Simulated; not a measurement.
# CH₇BCl₂OSi: a spread of methods and bases, part 2 of 2

Gaussian basis; the settings change from run to run. Earlier steps stand in the parts before.

### Step 8. rPW86-PBE/cc-pVTZ

Options: finite nuclei, D3(BJ) with three-body dispersion, high accuracy.

in.yaml reads:

```yaml
crystal:
  periodic: [false, false, false]
  atoms:
    - {symbol: C, position_ang: [-1.594288, 0.296790, 1.265946]}
    - {symbol: B, position_ang: [-0.734601, -0.488659, 0.204864]}
    - {symbol: Cl, position_ang: [0.382342, -1.781045, 0.906657]}
    - {symbol: Cl, position_ang: [-1.675611, -1.093777, -1.256256]}
    - {symbol: O, position_ang: [0.347839, 0.534479, -0.434444]}
    - {symbol: Si, position_ang: [1.918572, 0.015559, -0.940266]}
    - {symbol: H, position_ang: [-2.328476, -0.373823, 1.718106]}
    - {symbol: H, position_ang: [-2.152931, 1.120591, 0.810287]}
    - {symbol: H, position_ang: [-0.972964, 0.701274, 2.069218]}
    - {symbol: H, position_ang: [-0.095868, 1.149025, -1.032360]}
    - {symbol: H, position_ang: [1.839938, -1.234974, -1.711963]}
    - {symbol: H, position_ang: [2.290500, 1.149384, -1.824050]}
    - {symbol: H, position_ang: [2.796048, -0.029624, 0.238963]}
basis:
  gaussian: {orbitals: cc-pVTZ, nuclear_model: gaussian}
hamiltonian: {xc: {name: rPW86-PBE}, dispersion: d3bjatm}
accuracy: high
output: {forces: true}
```

Command:

```bash
> dft run in.yaml --threads 4 --pin off --events-out ev --progress --plain --max-ram 11315MiB
```

What it wrote:

```text
Functional definition: rPW86-PBE
  name "rPW86-PBE"
  cite "Murray, Lee & Langreth, J. Chem. Theory Comput. 5, 2754 (2009) doi:10.1021/ct900365q"
  cite "Perdew, Burke & Ernzerhof, Phys. Rev. Lett. 77, 3865 (1996) doi:10.1103/PhysRevLett.77.3865"
  parent pbe
  exchange = rpw86_x
  correlation = pbe_c
5211 factors; integrals over basis functions are off by at most 6.8e-9 eV
mean field evaluation 1: about -36827.1692 eV, gradient 8.2e1 eV
mean field evaluation 2: about -36790.4457 eV, gradient 1.5e2 eV
mean field evaluation 4: about -36840.2157 eV, gradient 1.4e1 eV
mean field evaluation 8: about -36840.5926 eV, gradient 3.2e-1 eV
mean field evaluation 16: about -36840.5929 eV, gradient 5.6e-5 eV
mean field -36840.59285325 eV, -1353.8668159062 hartree, gradient 3.2e-8 eV, S^2 0.000000; 0 other end points of the search recorded, 0 dependent functions left out
the calculation of the forces begins
reference -36840.59286887 eV, -1353.8668164802 hartree; 37, 37 occupied and 253, 253 virtual orbitals, 5211 factors
Total energy: -36840.98355001 eV, -1353.8811737475 hartree
Atom 0 at    -1.594288     0.296790     1.265946 Å, force    -0.046420     0.040637     0.063516 eV/Å
Atom 1 at    -0.734601    -0.488659     0.204864 Å, force    -0.262825     0.009448     0.202922 eV/Å
Atom 2 at     0.382342    -1.781045     0.906657 Å, force     0.231910    -0.373857     0.256712 eV/Å
Atom 3 at    -1.675611    -1.093777    -1.256256 Å, force    -0.269763    -0.152924    -0.371985 eV/Å
Atom 4 at     0.347839     0.534479    -0.434444 Å, force    -0.124015     0.260612     0.277981 eV/Å
Atom 5 at     1.918572     0.015559    -0.940266 Å, force     0.650612    -0.149463    -0.237894 eV/Å
Atom 6 at    -2.328476    -0.373823     1.718106 Å, force    -0.072835    -0.041123     0.053831 eV/Å
Atom 7 at    -2.152931     1.120591     0.810287 Å, force    -0.056414     0.082954    -0.022272 eV/Å
Atom 8 at    -0.972964     0.701274     2.069218 Å, force     0.037573     0.047103     0.081886 eV/Å
Atom 9 at    -0.095868     1.149025    -1.032360 Å, force    -0.196282     0.279349    -0.254935 eV/Å
Atom 10 at     1.839938    -1.234974    -1.711963 Å, force     0.012580    -0.087976    -0.058375 eV/Å
Atom 11 at     2.290500     1.149384    -1.824050 Å, force     0.029313     0.088939    -0.066571 eV/Å
Atom 12 at     2.796048    -0.029624     0.238963 Å, force     0.066567    -0.003699     0.075185 eV/Å
Dipole moment:     0.507771     0.680915    -0.245179 e Å
```

It took 47 s on 4 threads of Arm Neoverse V1, shared host; peak memory 2.7 GiB.

Largest force 0.709 eV/Å, dipole 4.25 D.

### Step 9. r2SCAN50/x2c-TZVPPall

This run has atoms shaken by 0.08 Å, D3(BJ) dispersion, high accuracy.

in.yaml reads:

```yaml
crystal:
  periodic: [false, false, false]
  atoms:
    - {symbol: C, position_ang: [-1.566201, 0.218443, 1.406422]}
    - {symbol: B, position_ang: [-0.794297, -0.437330, 0.287543]}
    - {symbol: Cl, position_ang: [0.486477, -1.815421, 0.919384]}
    - {symbol: Cl, position_ang: [-1.632783, -1.120178, -1.361423]}
    - {symbol: O, position_ang: [0.396109, 0.304348, -0.402504]}
    - {symbol: Si, position_ang: [1.902797, 0.013457, -0.927122]}
    - {symbol: H, position_ang: [-2.372032, -0.353165, 1.752945]}
    - {symbol: H, position_ang: [-2.190114, 1.102434, 0.837388]}
    - {symbol: H, position_ang: [-1.007216, 0.825047, 2.043047]}
    - {symbol: H, position_ang: [-0.201896, 1.337418, -0.985329]}
    - {symbol: H, position_ang: [1.922235, -1.114892, -1.645145]}
    - {symbol: H, position_ang: [2.364048, 1.099431, -1.810128]}
    - {symbol: H, position_ang: [2.673036, 0.064125, 0.208652]}
basis:
  gaussian: {orbitals: x2c-TZVPPall}
hamiltonian: {xc: {name: r2SCAN50}, dispersion: d3bj}
accuracy: high
```

Launched as before.

What it wrote:

```text
Warning: the engine holds no damping parameters fitted to this dispersion correction and functional, so the run takes those fitted to r2scan50 beside the three-body term, which d3bj leaves out (hamiltonian.dispersion, under Limitations)
Functional definition: r2SCAN50
  name "r2SCAN50"
  cite "Bursch, Neugebauer, Ehlert & Grimme, J. Chem. Phys. 156, 134105 (2022) doi:10.1063/5.0086040"
  cite "Furness, Kaplan, Ning, Perdew & Sun, J. Phys. Chem. Lett. 11, 8208 (2020) doi:10.1021/acs.jpclett.0c02405"
  cite "Furness, Kaplan, Ning, Perdew & Sun, J. Phys. Chem. Lett. 11, 9248 (2020) doi:10.1021/acs.jpclett.0c03077"
  parent r2scan
  parameter a = 0.5
  parameter k0 = 0.174
  parameter k1 = 0.065
  parameter a1 = 4.9479
  exchange = (1 - a)*r2scan_x(k0 = k0, k1 = k1, a1 = a1) + a*exact_x
  correlation = r2scan_c
5557 factors; integrals over basis functions are off by at most 2.3e-8 eV
mean field evaluation 1: about -36884.5404 eV, gradient 5.1e1 eV
mean field evaluation 2: about -36884.9574 eV, gradient 5.1e1 eV
mean field evaluation 4: about -36889.9558 eV, gradient 2.1e0 eV
mean field evaluation 8: about -36890.1431 eV, gradient 4.4e-1 eV
mean field evaluation 16: about -36890.1435 eV, gradient 1.4e-4 eV
mean field -36890.14350396 eV, -1355.6877687330 hartree, gradient 6.8e-8 eV, S^2 0.000000; 0 other end points of the search recorded, 0 dependent functions left out
reference -36890.14350457 eV, -1355.6877687555 hartree; 37, 37 occupied and 280, 280 virtual orbitals, 5557 factors
Total energy: -36890.29442616 eV, -1355.6933150218 hartree
Relativity: scalar
```

Wall time 48 s (4 threads of Arm Neoverse V1, shared host); peak memory 3.4 GiB.

### Step 10. wB97/6-31G

Set apart from the defaults: the search for lower states set to full.

in.yaml reads:

```yaml
crystal:
  periodic: [false, false, false]
  atoms:
    - {symbol: C, position_ang: [-1.594288, 0.296790, 1.265946]}
    - {symbol: B, position_ang: [-0.734601, -0.488659, 0.204864]}
    - {symbol: Cl, position_ang: [0.382342, -1.781045, 0.906657]}
    - {symbol: Cl, position_ang: [-1.675611, -1.093777, -1.256256]}
    - {symbol: O, position_ang: [0.347839, 0.534479, -0.434444]}
    - {symbol: Si, position_ang: [1.918572, 0.015559, -0.940266]}
    - {symbol: H, position_ang: [-2.328476, -0.373823, 1.718106]}
    - {symbol: H, position_ang: [-2.152931, 1.120591, 0.810287]}
    - {symbol: H, position_ang: [-0.972964, 0.701274, 2.069218]}
    - {symbol: H, position_ang: [-0.095868, 1.149025, -1.032360]}
    - {symbol: H, position_ang: [1.839938, -1.234974, -1.711963]}
    - {symbol: H, position_ang: [2.290500, 1.149384, -1.824050]}
    - {symbol: H, position_ang: [2.796048, -0.029624, 0.238963]}
basis:
  gaussian: {orbitals: 6-31G}
hamiltonian: {xc: {name: wB97}}
scf: {lower_state_search: full}
output: {forces: true}
```

Launched as before.

What it wrote:

```text
Functional definition: wB97
  name "wB97"
  cite "Chai & Head-Gordon, J. Chem. Phys. 128, 084106 (2008) doi:10.1063/1.2834918"
  cite "Becke, J. Chem. Phys. 107, 8554 (1997) doi:10.1063/1.475007"
  parameter omega = 0.4/bohr
  parameter cx1 = 1.13116
  parameter cx2 = -2.74915
  parameter cx3 = 12.0900
  parameter cx4 = -5.71642
  parameter css1 = -2.55352
  parameter css2 = 11.8926
  parameter css3 = -26.9452
  parameter css4 = 17.0927
  parameter cos1 = 3.99051
  parameter cos2 = -17.0066
  parameter cos3 = 1.07292
  parameter cos4 = 8.88211
  # The coefficients of nought are those of the uniform gas.
  exchange = spin_sum(e_x_unif_sr(omega)*poly(b97_u_x, 1, cx1, cx2, cx3, cx4)) + exact_x_lr(omega)
  correlation = spin_sum(e_c_pw_same_spin*poly(b97_u_same, 1, css1, css2, css3, css4))
      + integral(e_c_pw_opposite_spin*poly(b97_u_opposite, 1, cos1, cos2, cos3, cos4))
972 factors; integrals over basis functions are off by at most 1.9e-4 eV
453 factors; integrals over basis functions are off by at most 1.2e-5 eV
mean field evaluation 1: about -36791.8709 eV, gradient 3.8e1 eV
mean field evaluation 2: about -36791.8528 eV, gradient 3.8e1 eV
mean field evaluation 4: about -36795.2494 eV, gradient 5.0e0 eV
mean field evaluation 8: about -36795.3019 eV, gradient 6.6e-2 eV
mean field -36795.30195168 eV, -1352.2024059730 hartree, gradient 3.4e-5 eV, S^2 0.000000; 0 other end points of the search recorded, 0 dependent functions left out
the calculation of the forces begins
reference -36795.30194203 eV, -1352.2024056181 hartree; 37, 37 occupied and 43, 43 virtual orbitals, 972 factors
Total energy: -36795.30194203 eV, -1352.2024056181 hartree
Atom 0 at    -1.594288     0.296790     1.265946 Å, force    -0.036128    -0.021128    -0.030406 eV/Å
Atom 1 at    -0.734601    -0.488659     0.204864 Å, force    -0.254029     0.644281     0.777469 eV/Å
Atom 2 at     0.382342    -1.781045     0.906657 Å, force     0.318639    -0.720774     0.492035 eV/Å
Atom 3 at    -1.675611    -1.093777    -1.256256 Å, force    -0.402402    -0.267277    -0.732417 eV/Å
Atom 4 at     0.347839     0.534479    -0.434444 Å, force    -1.429465     0.156853     0.013081 eV/Å
Atom 5 at     1.918572     0.015559    -0.940266 Å, force     2.045112    -0.346429    -0.469342 eV/Å
Atom 6 at    -2.328476    -0.373823     1.718106 Å, force    -0.105486    -0.089131     0.071471 eV/Å
Atom 7 at    -2.152931     1.120591     0.810287 Å, force    -0.050466     0.101178    -0.068355 eV/Å
Atom 8 at    -0.972964     0.701274     2.069218 Å, force     0.100640     0.030633     0.056954 eV/Å
Atom 9 at    -0.095868     1.149025    -1.032360 Å, force    -0.349171     0.553291     0.021541 eV/Å
Atom 10 at     1.839938    -1.234974    -1.711963 Å, force    -0.048567    -0.218571    -0.138023 eV/Å
Atom 11 at     2.290500     1.149384    -1.824050 Å, force     0.052593     0.198927    -0.165317 eV/Å
Atom 12 at     2.796048    -0.029624     0.238963 Å, force     0.158730    -0.021853     0.171309 eV/Å
Dipole moment:     0.687103     0.890579    -0.368146 e Å
```

Wall time 3.8 s (4 threads of Arm Neoverse V1, shared host).

Largest force 2.127 eV/Å, dipole 5.68 D.

### Step 11. All runs side by side

| level | charge | multiplicity | geometry | functions | energy (eV) | time |
| --- | --- | --- | --- | --- | --- | --- |
| BLYP/def2-TZVPD | 0 | 1 | relaxed | 312 | -36887.429 | 7.5 s |
| LC-wPBE/def2-SVP | 0 | 1 | relaxed | 131 | -36776.313 | 6 s |
| wB97X/6-31++G** | 0 | 3 | shaken | 168 | -36784.302 | 30 s |
| B97M-V/STO-3G | 0 | 1 | shaken, point charge | 49 | -36380.848 | 4.3 s |
| PBE-QIDH/def2-mTZVP | 0 | 1 | relaxed | 149 | -36776.998 | 3.9 s |
| B97M-V/pcseg-2 | 0 | 1 | relaxed | 290 | -36794.905 | 20 s |
| rPW86-PBE/cc-pVTZ | 0 | 1 | relaxed | 290 | -36840.984 | 47 s |
| r2SCAN50/x2c-TZVPPall | 0 | 1 | shaken | 317 | -36890.294 | 48 s |
| wB97/6-31G | 0 | 1 | relaxed | 80 | -36795.302 | 3.8 s |

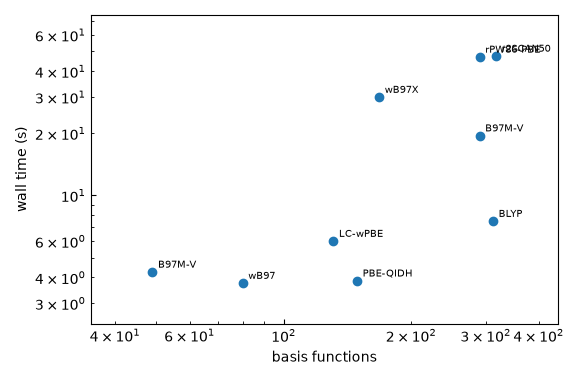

Wall time against the number of basis functions (shared host).

### Step 12. Results

What follows sums up all 2 parts.

| quantity | value |
| --- | --- |
| runs | 9 |
| quickest | wB97/6-31G, 3.8 s |
| slowest | r2SCAN50/x2c-TZVPPall, 48 s |
| spread of total energies, same state and geometry | 111.1 eV |
| dipole, same state and geometry | 4.22 to 5.68 D |

**Reading.** Run time spans a factor of 13, from wB97/6-31G to r2SCAN50/x2c-TZVPPall. The jobs differ in tasks and options as well as level. The totals spread over 111 eV; they can't be compared across methods or bases. Some of these runs are scalar-relativistic and others not, which shifts the totals of all-electron atoms past neon by several eV an atom and more; core potentials, where a basis has them, take the core out of the total altogether. At the PBE0-D4/def2-TZVP geometry and in the same state, the sound runs without point charges leave forces up to 2.13 eV/Å (wB97/6-31G). At that geometry and state the dipole changes by 35 % between the lowest and highest value.
